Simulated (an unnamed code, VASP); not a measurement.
# C (Graphite): VASP beside the unnamed code

Aim: how closely do two programs agree when they are given the same cell, functional and k mesh?

Main program and level: unnamed code; plane waves, with VASP 6.6.1 beside it; band structure at r2SCAN.

### Step 1. Starting point

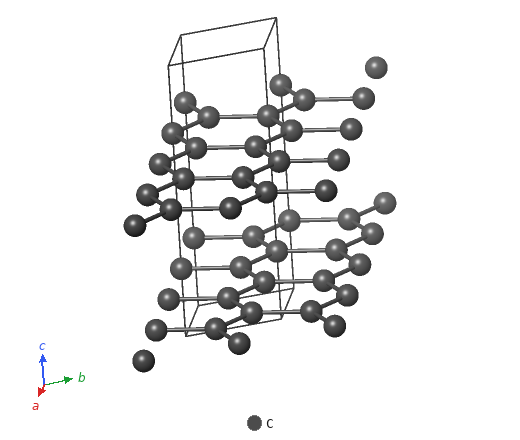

The starting structure, seen from a free direction (carbon dark grey). 4×2×1 cells are drawn. Bonds to atoms that aren't drawn are left out. Some periodic images of atoms are drawn too.

Structure file:

```cif
data_structure
_symmetry_space_group_name_H-M 'P6_3/mmc'
_symmetry_Int_Tables_number 194
_cell_length_a 2.4640
_cell_length_b 2.4640
_cell_length_c 6.7110
_cell_angle_alpha 90.000
_cell_angle_beta 90.000
_cell_angle_gamma 120.000
_cell_volume 35.29
loop_
_atom_site_label
_atom_site_type_symbol
_atom_site_symmetry_multiplicity
_atom_site_Wyckoff_symbol
_atom_site_fract_x
_atom_site_fract_y
_atom_site_fract_z
_atom_site_occupancy
C1 C 2 b 0.00000 0.00000 0.25000 1
C2 C 2 c 0.33333 0.66667 0.25000 1
```

### Step 2. VASP: band structure, r2SCAN

Levels along a path test the potential and the projectors away from the mesh points.

Lines of VASP's logs that name or quote its potential files are left out.

INCAR

```
SYSTEM = C
PREC = Accurate
ENCUT = 520
EDIFF = 1E-06
NELM = 100
ISMEAR = 0
SIGMA = 0.02
LREAL = .FALSE.
ALGO = Normal
METAGGA = R2SCAN
LASPH = .TRUE.
NBANDS = 22
LORBIT = 11
LWAVE = .FALSE.
LCHARG = .FALSE.
KPAR = 8
```

POSCAR

```
C
1.0
    2.4640000000      0.0000000000      0.0000000000
   -1.2320000000      2.1338865949      0.0000000000
    0.0000000000      0.0000000000      6.7110000000
C
4
Direct
    0.0000000000      0.0000000000      0.2500000000
    0.0000000000      0.0000000000      0.7500000000
    0.3333333333      0.6666666667      0.2500000000
    0.6666666667      0.3333333333      0.7500000000
```

KPOINTS

```
Automatic mesh
0
Gamma
6 6 2
0 0 0
```

KPOINTS_OPT

```
Line mode
16
Line-mode
Reciprocal
  0.00000000   0.00000000   0.00000000 GAMMA
  0.50000000   0.00000000   0.00000000 M

  0.50000000   0.00000000   0.00000000 M
  0.33333333   0.33333333   0.00000000 K

  0.33333333   0.33333333   0.00000000 K
  0.00000000   0.00000000   0.00000000 GAMMA

  0.00000000   0.00000000   0.00000000 GAMMA
  0.00000000   0.00000000   0.50000000 A

  0.00000000   0.00000000   0.50000000 A
  0.50000000   0.00000000   0.50000000 L

  0.50000000   0.00000000   0.50000000 L
  0.33333333   0.33333333   0.50000000 H

  0.33333333   0.33333333   0.50000000 H
  0.00000000   0.00000000   0.50000000 A

  0.50000000   0.00000000   0.50000000 L
  0.50000000   0.00000000   0.00000000 M

  0.33333333   0.33333333   0.00000000 K
  0.33333333   0.33333333   0.50000000 H
```

The projector-augmented-wave data sets are C (PBE family, release 64).

Started as:

```
> mpirun -np 8 vasp_std
```

Numbers of over 12 decimals in the logs are rounded to 6 here.

The log of the run:

```text
[banner, memory and clock lines left out]
running    8 mpi-ranks, on    1 nodes
 distrk:  each k-point on    1 cores,    8 groups
 distr:  one band on    1 cores,    1 groups

 POSCAR found type information on POSCAR C
 POSCAR found :  1 types and       4 ions
|                                                                             |
|           W    W    AA    RRRRR   N    N  II  N    N   GGGG   !!!           |
|           W    W   A  A   R    R  NN   N  II  NN   N  G    G  !!!           |
|           W    W  A    A  R    R  N N  N  II  N N  N  G       !!!           |
|           W WW W  AAAAAA  RRRRR   N  N N  II  N  N N  G  GGG   !            |
|           WW  WW  A    A  R   R   N   NN  II  N   NN  G    G                |
|           W    W  A    A  R    R  N    N  II  N    N   GGGG   !!!           |
|                                                                             |
|     For optimal performance we recommend to set                             |
|       NCORE = 2 up to number-of-cores-per-socket                            |
|     NCORE specifies how many cores store one orbital (NPAR=cpu/NCORE).      |
|     This setting can greatly improve the performance of VASP for DFT.       |
|     The default, NCORE=1 might be grossly inefficient on modern             |
|     multi-core architectures or massively parallel machines. Do your        |
|     Unfortunately you need to use the default for GW and RPA                |
|     calculations (for HF NCORE is supported but not extensively tested      |
|     yet).                                                                   |
|                                                                             |

|                                                                             |
|               ----> ADVICE to this user running VASP <----                  |
|                                                                             |
|     You enforced a specific xc type in the INCAR file but a different       |
|     [... a line on the potential file left out ...]
|     I HOPE YOU KNOW WHAT YOU ARE DOING!                                     |
|                                                                             |

 LDA part: xc-table for (None), standard interpolation
 POSCAR, INCAR and KPOINTS ok, starting setup
 FFT: planning ... GRIDC
 FFT: planning ... GRID_SOFT
 FFT: planning ... GRID
 WAVECAR not read
 entering main loop
       N       E                     dE             d eps       ncg     rms          rms(c)
DAV:   1     0.230415337543E+02    0.23042E+02   -0.76168E+03   616   0.690E+02
DAV:   2    -0.430873929777E+02   -0.66129E+02   -0.61958E+02   802   0.163E+02
DAV:   3    -0.453375633658E+02   -0.22502E+01   -0.22325E+01   796   0.244E+01
DAV:   4    -0.453480202591E+02   -0.10457E-01   -0.10454E-01   726   0.205E+00
DAV:   5    -0.453480724256E+02   -0.52166E-04   -0.52165E-04   770   0.141E-01    0.819E+00
DAV:   6    -0.400765384354E+02    0.52715E+01   -0.75978E-01   726   0.462E+00    0.579E+00
DAV:   7    -0.396392763650E+02    0.43726E+00   -0.82650E-01   722   0.492E+00    0.183E+00
DAV:   8    -0.396478182633E+02   -0.85419E-02   -0.44991E-02   732   0.106E+00    0.666E-01
DAV:   9    -0.396497180357E+02   -0.18998E-02   -0.10395E-03   694   0.193E-01    0.570E-02
DAV:  10    -0.396497421528E+02   -0.24117E-04   -0.33815E-05   758   0.422E-02    0.451E-02
DAV:  11    -0.396497567803E+02   -0.14627E-04   -0.59059E-06   682   0.172E-02    0.221E-02
DAV:  12    -0.396497646196E+02   -0.78393E-05   -0.40464E-06   676   0.124E-02    0.276E-03
DAV:  13    -0.396497645065E+02    0.11309E-06   -0.57017E-08   534   0.173E-03
   1 F= -.39649765E+02 E0= -.39649165E+02  d E =-.119969E-02
 Start KPOINTS_OPT (optional k-point list driver)
k-point batch [1-14\144]
       N       E                     dE             ncg
DAV:   1    -0.365467343052E+02   -0.46942E+04      616
DAV:   2    -0.103291088783E+04   -0.99636E+03      812
DAV:   3    -0.106810724203E+04   -0.35196E+02      796
DAV:   4    -0.106824080956E+04   -0.13357E+00      708
DAV:   5    -0.106824129682E+04   -0.48726E-03      792
DAV:   6    -0.106824129954E+04   -0.27177E-05      674
DAV:   7    -0.106824129957E+04   -0.38327E-07      704
[...]
k-point batch [141-144\144]
       N       E                     dE             ncg
DAV:   1     0.850845558594E+04   -0.33998E+04      176
DAV:   2     0.828436878288E+04   -0.22409E+03      212
DAV:   3     0.827852899353E+04   -0.58398E+01      240
DAV:   4     0.827849624235E+04   -0.32751E-01      188
DAV:   5     0.827849592592E+04   -0.31643E-03      248
DAV:   6     0.827849592117E+04   -0.47487E-05      196
DAV:   7     0.827849592109E+04   -0.74919E-07      216
```

OUTCAR, selected parts (step 2):

```text
ion  position               nearest neighbor table
   1  0.000  0.000  0.250-   3 1.42   3 1.42   3 1.42
   2  0.000  0.000  0.750-   4 1.42   4 1.42   4 1.42
   3  0.333  0.667  0.250-   1 1.42   1 1.42   1 1.42
   4  0.667  0.333  0.750-   2 1.42   2 1.42   2 1.42

  LATTYP: Found a hexagonal cell.
 ALAT       =     2.4640000000
 C/A-ratio  =     2.7236201299

 Subroutine GETGRP returns: Found 24 space group operations
 (whereof 12 operations were pure point group operations)

The static configuration has the point symmetry D_3d.
 The point group associated with its full space group is D_6h.

 Found     14 irreducible k-points:

   k-points           NKPTS =     14   k-points in BZ     NKDIM =     14   number of bands    NBANDS=     22

   dimension x,y,z NGX =    18 NGY =   18 NGZ =   50
   dimension x,y,z NGXF=    36 NGYF=   36 NGZF=  100

   ENCUT  =  520.0 eV  38.22 Ry    6.18 a.u.   4.58  4.58 12.48*2*pi/ulx,y,z

   NELECT =      16.0000    total number of electrons

 k-points in reciprocal lattice and weights: Automatic mesh
   0.00000000  0.00000000  0.00000000       0.014
   0.16666667  0.00000000  0.00000000       0.083
   0.33333333  0.00000000  0.00000000       0.083
   0.50000000  0.00000000  0.00000000       0.042
   0.16666667  0.16666667  0.00000000       0.083
   0.33333333  0.16666667  0.00000000       0.167
   0.33333333  0.33333333  0.00000000       0.028
   0.00000000  0.00000000  0.50000000       0.014
   0.16666667  0.00000000  0.50000000       0.083
[...]
0.33333333  0.16666667  0.50000000       0.167
   0.33333333  0.33333333  0.50000000       0.028

 average (electrostatic) potential at core
       1 -52.9523       2 -52.9523       3 -52.9021       4 -52.9021

 E-fermi :   4.6228

 k-point     1 :       0.0000    0.0000    0.0000
  band No.  band energies     occupation
    ...
      4      -2.3260      2.00000
      5       1.4215      2.00000
      6       1.4215      2.00000
      7       1.4409      2.00000
      8       1.4409      2.00000
      9       9.1146      0.00000
     10      13.2833      0.00000
     11      13.2833      0.00000
     12      13.3382      0.00000
     13      13.3382      0.00000
    ...

 k-point     2 :       0.1667    0.0000    0.0000
  band No.  band energies     occupation
    ...
      4      -1.5367      2.00000
      5      -1.0642      2.00000
      6      -0.9971      2.00000
      7       0.2074      2.00000
      8       0.2499      2.00000
      9       9.9417      0.00000
     10      13.2480      0.00000
     11      13.4420      0.00000
     12      14.4964      0.00000
     13      14.9308      0.00000
    ...

 k-point     3 :       0.3333    0.0000    0.0000
  band No.  band energies     occupation
    ...
      4      -5.5452      2.00000
      5      -1.5069      2.00000
      6      -1.4522      2.00000
      7      -1.0827      2.00000
      8       0.6704      2.00000
      9       9.4355      0.00000
     10      10.4221      0.00000
     11      12.2873      0.00000
     12      12.5478      0.00000
     13      12.9617      0.00000
    ...

  Total       -0.5950749     -0.5950749      0.2225844      0.0000000     -0.0000000      0.0000000
  in kB      -27.0198505    -27.0198505     10.1066199      0.0000000     -0.0000000      0.0000000
  external PRESSURE =     -14.6443604 kB  Pullay stress =       0.0000000 kB

  energy-cutoff  :      520.00
  volume of cell :       35.29
      direct lattice vectors                 reciprocal lattice vectors
     2.464000000  0.000000000  0.000000000     0.405844156  0.234314233  0.000000000
    -1.232000000  2.133886595  0.000000000     0.000000000  0.468628465  0.000000000
     0.000000000  0.000000000  6.711000000     0.000000000  0.000000000  0.149009090

 POSITION                                       TOTAL-FORCE (eV/Angst)
 -----------------------------------------------------------------------------------
      0.00000      0.00000      1.67775         0.000000     -0.000000     -0.000000
      0.00000      0.00000      5.03325        -0.000000      0.000000     -0.000000
     -0.00000      1.42259      1.67775        -0.000000      0.000000     -0.000000
      1.23200      0.71130      5.03325         0.000000     -0.000000      0.000000
 -----------------------------------------------------------------------------------
    total drift:                                0.000000     -0.000000      0.000000

  FREE ENERGIE OF THE ION-ELECTRON SYSTEM (eV)
  ---------------------------------------------------
  free  energy   TOTEN  =       -39.6497645065 eV

  energy  without entropy=      -39.6485648160  energy(sigma->0) =      -39.64916466

 total charge
# of ion       s       p       d       tot
------------------------------------------
    1        0.877   1.775   0.000   2.652
    2        0.877   1.775   0.000   2.652
    3        0.876   1.781   0.000   2.657
    4        0.876   1.781   0.000   2.657
--------------------------------------------------
tot          3.505   7.111   0.000  10.617

[... 3 further parts left out ...]
```

The run ends at a pressure of -1.46 GPa.

### Step 3. The unnamed code: band structure, r2SCAN

The unnamed code runs on its default PAW (the set named soft_2) files.

The same cell, functional, mesh and smearing now go to the unnamed code, which takes its cutoff from its data sets.

input.yaml

```yaml
crystal:
  lattice:
    - [2.464, 0.0, 0.0]
    - [-1.232, 2.1338865949, 0.0]
    - [0.0, 0.0, 6.711]
  atoms:
    - { symbol: C, position: [0.0, 0.0, 0.25] }
    - { symbol: C, position: [0.0, 0.0, 0.75] }
    - { symbol: C, position: [0.3333333333, 0.6666666667, 0.25] }
    - { symbol: C, position: [0.6666666667, 0.3333333333, 0.75] }
hamiltonian:
  xc: r2scan
  pseudopotentials: { kind: paw }
kpoints:
  mp_grid: { grid: [6, 6, 2] }
  band_path:
    path:
      - [0.0, 0.0, 0.0]
      - [0.13333, 0.0, 0.0]
      - [0.3, 0.0, 0.0]
      - [0.46667, 0.0, 0.0]
      - [0.46667, 0.06667, 0.0]
      - [0.41111, 0.17778, 0.0]
      - [0.35556, 0.28889, 0.0]
      - [0.28889, 0.28889, 0.0]
      - [0.17778, 0.17778, 0.0]
      - [0.06667, 0.06667, 0.0]
      - [0.0, 0.0, 0.03333]
      - [0.0, 0.0, 0.2]
      - [0.0, 0.0, 0.36667]
      - [0.0, 0.0, 0.5]
      - [0.16667, 0.0, 0.5]
      - [0.3, 0.0, 0.5]
      - [0.46667, 0.0, 0.5]
      - [0.46667, 0.06667, 0.5]
      - [0.41111, 0.17778, 0.5]
      - [0.35556, 0.28889, 0.5]
      - [0.28889, 0.28889, 0.5]
      - [0.17778, 0.17778, 0.5]
      - [0.06667, 0.06667, 0.5]
      - [0.5, 0.0, 0.46667]
      - [0.5, 0.0, 0.3]
      - [0.5, 0.0, 0.13333]
      - [0.33333, 0.33333, 0.0]
      - [0.33333, 0.33333, 0.16667]
      - [0.33333, 0.33333, 0.33333]
      - [0.33333, 0.33333, 0.5]
    npoints: 1
scf:
  occupations: { method: gaussian, width: 0.02 }
  n_extra_bands: 8
output:
  forces: true
  stress: true
  eigenvalues: true
  write_density: true
  write_potential: true
  elf: true
  volumetric_format: npy
```

Started as:

```
> dft run input.yaml --threads 2 --pin off --max-ram 4608MiB --backend cpu --events-out ev --progress --plain --runs-dir out
```

The log of the run:

```text
scf.n_extra_bands = 8 over 8 filled bands (N_el = 16.0): the run solves 16 bands
Engine: dft, aarch64-unknown-linux-gnu
Pseudopotentials: kind: paw
Pseudopotential: C, paw, valence charge 4, recommended cutoff 500 eV (meta_gga), C.paw
Functional definition: r2SCAN
  parameter k0 = 0.174
  parameter k1 = 0.065
  parameter a1 = 4.9479
  exchange = r2scan_x(k0 = k0, k1 = k1, a1 = a1)
  correlation = r2scan_c
Crystal: 4 atoms, lattice volume = 35.286 Å³
Basis set: ecut = 500 eV, 883 PW (Γ), exchange–correlation on 72×72×200 points (64 copies of the dense FFT grid, shifted against one another)
Bands: 16, of which v1, the nominal top of the filled ones, is band 8 counted from 1 (7 counted from 0)
Symmetry: 24 space group operations
Space group: P63/mmc (ITA 194), of the structure as read, at distance tolerance 3.3e-5 Å
k-points: 14 of 72
Non-local potential: C, projectors of the file, l = 0: 2, l = 1: 2, l = 2: 1
PAW form: soft (Blöchl's): semilocal exchange-correlation on the pseudo side does not see the compensation charge
PAW frozen core: C, regenerated for the run's functional (the file was generated under x = pbe(κ = 0.804, μ = 0.219515), c = pbe(β = 0.066725))
PAW one-centre angular grid: C, 302 points (default); XC on 239 of its mesh's 2573 points in the sphere
Initial density: superposition of atomic densities (neutral atoms: chi_scale 0, normalization atom), corrected by the library's trained network
Initial wavefunctions: pseudopotential atomic-orbital guess
Functional: x = r2scan, c = r2scan; τ floored in thin density (d = 2e-4 eV/Å³)
SCF iter   1: F=—  HF=-1006.494957 eV  |F-HF|=—  |Δ(HF+E_count)|=         —  Δρ=7.93e-3  dr2=7.66e-3  dr2_τ=8.03e-1  ethr=1.77e-3  ⟨swp⟩=6.1  Hψ=1156  notcnv=0  defer=2
preconditioner: auto → none  [insulator: Δε(μ)=0.032 eV  Ē_g=19.423 eV  σ=0.020 eV  W_gap=0.65  n_scr=4 (ndim 8)  ℏωp=25.0 eV  f_vac=0.000  D(μ)=5.79/eV (n_scr^D=94)  ε∞_Penn≈2.7]
SCF iter   2: F=—  HF=-1006.569549 eV  |F-HF|=—  |Δ(HF+E_count)|=   7.46e-2  Δρ=5.80e-3  dr2=5.77e-3  dr2_τ=7.45e-4  ethr=4.79e-5  ⟨swp⟩=2.1  Hψ=525  notcnv=0  defer=38
SCF iter   3: F=—  HF=-1006.570411 eV  |F-HF|=—  |Δ(HF+E_count)|=   8.61e-4  Δρ=6.29e-3  dr2=1.05e-2  dr2_τ=1.47e-3  ethr=3.61e-5  ⟨swp⟩=2.1  Hψ=363  notcnv=0  defer=38
SCF iter   4: F=—  HF=-1006.569371 eV  |F-HF|=—  |Δ(HF+E_count)|=   1.04e-3  Δρ=8.42e-4  dr2=1.45e-4  dr2_τ=7.38e-6  ethr=3.61e-5  ⟨swp⟩=2.9  Hψ=338  notcnv=0  defer=38
SCF iter   5: F=—  HF=-1006.569330 eV  |F-HF|=—  |Δ(HF+E_count)|=   4.10e-5  Δρ=5.57e-4  dr2=3.74e-5  dr2_τ=3.30e-6  ethr=9.03e-7  ⟨swp⟩=2.4  Hψ=301  notcnv=0  defer=38
SCF iter   6: F=—  HF=-1006.569326 eV  |F-HF|=—  |Δ(HF+E_count)|=   4.20e-6  Δρ=1.94e-4  dr2=4.70e-6  dr2_τ=1.98e-7  ethr=2.33e-7  ⟨swp⟩=1.1  Hψ=188  notcnv=0  defer=38
SCF iter   7: F=—  HF=-1006.569326 eV  |F-HF|=—  |Δ(HF+E_count)|=   5.52e-7  Δρ=4.60e-5  dr2=2.92e-7  dr2_τ=1.29e-8  ethr=2.94e-8  ⟨swp⟩=1.8  Hψ=258  notcnv=0  defer=38
SCF iter   8: F=-1006.569326 eV  HF=-1006.569326 eV  |F-HF|=1.76e-9  |Δ(HF+E_count)|=   8.23e-9  Δρ=1.55e-5  dr2=3.61e-8  dr2_τ=3.10e-9  ethr=6.25e-10  ⟨swp⟩=11.9  Hψ=1307  notcnv=0
SCF 1 converged in 8 iterations: F = -1006.569326 eV  dr2 = 3.61e-8
  greatest PAW one-centre occupation: 0.685 electrons in one spin orbital (limit 2), on the C atom at site 1 (counted from 0), in its partial waves of l = 0
NSCF: frozen V_eff on 30 k-points
SCF converged after 8 iterations
Free energy (F): -1006.569326 eV
Harris-Foulkes:  -1006.569326 eV  (|F-HF|=1.76e-9)
Internal energy: -1006.568127 eV  (E = F + TS)
E sigma→0 (E₀):  -1006.568726 eV
Entropy (-TS):   -0.001200 eV (-0.300 meV/atom)
Fermi energy:    6.941954 eV
--- Per-component energies (eV) ---
  E_band       = -44.206350
  E_kinetic    = 362.556093
  E_local      = -607.268434  (includes V_loc(G=0)·N_el)
  E_nonlocal   = 107.518517
  E_hartree    = 183.249990
  E_xc         = -188.628915
  E_vxc        = -261.205802  (∫ρ·V_xc dr)
  E_paw        = -403.407785  (= ΣΔE_a)
  E_vpaw       = -26.882237  (= ΣTr[D̂ρ^β])
  E_aug_tail   = 0.000021  (compensation charges beyond the density's cutoff)
  E_vtau       = 14.573650  (kinetic-family band-sum trace: ∫τ·v_τ [+ j·A + Jᵃ·Aᵃ] dr)
  E_ewald      = -460.488518
  E_core_change = -0.099095  (= ΣΔE_core)
  E_smearing   = -0.001200  (= −TS)
  E_closure    = 0.000000  (closes the sum)
  Σ components = -1006.569326   (vs F -1006.569326, Δ=0.00e0)
--- Forces (eV/Å), atoms counted from 1 ---
  atom   1  C      0.00000000     0.00000000     0.00000000
  atom   2  C     -0.00000000    -0.00000000    -0.00000000
  atom   3  C     -0.00000000    -0.00000000    -0.00000000
  atom   4  C      0.00000000     0.00000000     0.00000000
  max |Σ_I F_I| component: 3.70e-17 eV/Å
--- Stress (GPa, compression-positive) ---
       -3.765943      -0.000000      -0.000000
       -0.000000      -3.765943       0.000000
       -0.000000       0.000000       1.107672
  P = ⅓ Tr σ = -2.1414 GPa (-21.414 kbar)
--- Band table (eV; the first three rows and the last of 14) ---
  k-point 0: bands = [... 4 lower, 3.7141, 3.7141, 3.7336, 3.7336, 11.4144, 15.6348, 15.6348, 15.6901, ... 4 higher]
  k-point 1: bands = [... 4 lower, 3.7238, 3.7238, 3.7238, 3.7238, 14.1934, 14.1934, 15.6619, 15.6619, ... 4 higher]
  k-point 2: bands = [... 4 lower, 1.2352, 1.3021, 2.5055, 2.5478, 12.2419, 15.5802, 15.7734, 16.8081, ... 4 higher]
  k-point 13: bands = [... 4 lower, -4.1364, -4.1364, 6.9445, 6.9445, 6.9568, 6.9568, 17.4895, 17.4895, ... 4 higher]
```

The job ended after 3.9 s (2 threads of Arm Neoverse N1, shared host; peak memory 0.32 GiB; 4.2 s of CPU time).

Reading the cycles: dr2 is the Hartree energy of the density residual (eV), the measure of convergence; HF is the Harris–Foulkes estimate of the energy, which meets the free energy F at convergence.

### Step 4. Side by side

Known differences besides the PAW data sets themselves: VASP keeps PBE cores, the unnamed code makes them for the functional; the cutoff is 500 eV in the unnamed code and 520 eV in VASP. Total energies have different zeros and are not compared.

The two programs side by side:

| quantity | unnamed code | VASP | difference |
| --- | --- | --- | --- |
| pressure (GPa) | -2.14 | -1.46 | -0.68 |

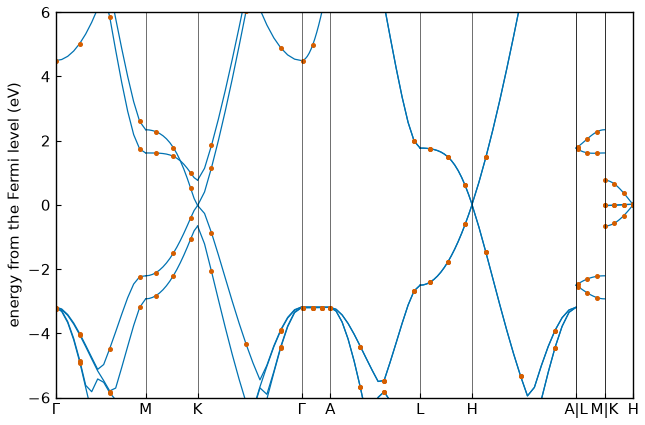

Bands from VASP (lines) and levels from the unnamed code (dots). Dots without a line are higher empty bands that the VASP plot leaves out.

Levels from 3 eV below to 2 eV above the Fermi level differ by 0 meV r.m.s. and 1 meV at most; each VASP level is matched to the nearest of the unnamed code, which flatters the figure a little. The unnamed code's pressure holds a Pulay correction of 0.06 GPa; VASP's holds none.

### Step 5. Results

| Quantity | Value |
| --- | --- |
| r.m.s. difference of levels near the Fermi level (band structure, r2SCAN) | 0.43 meV |
| difference in pressure (band structure, r2SCAN) | -0.68 GPa |

**Reading.** The difference in pressure is -0.68 GPa (band structure, r2SCAN), within the 1 GPa picked in this series as the mark of a large difference. How closely two codes agree says nothing of how well the functional describes the real material.

[Lines on the potential files, build, host, timing and source positions are cut from VASP's logs without a mark.]

[Logs are printed without paths, hosts, clocks, repeated set-up lines and the standing remarks that a program may print on its own settings, such as how far it seeks lower states.]

[Hosts, paths, dates, database ids (printed as entryN), source tags and the programs' standing remarks are cut or masked in the printed files.]
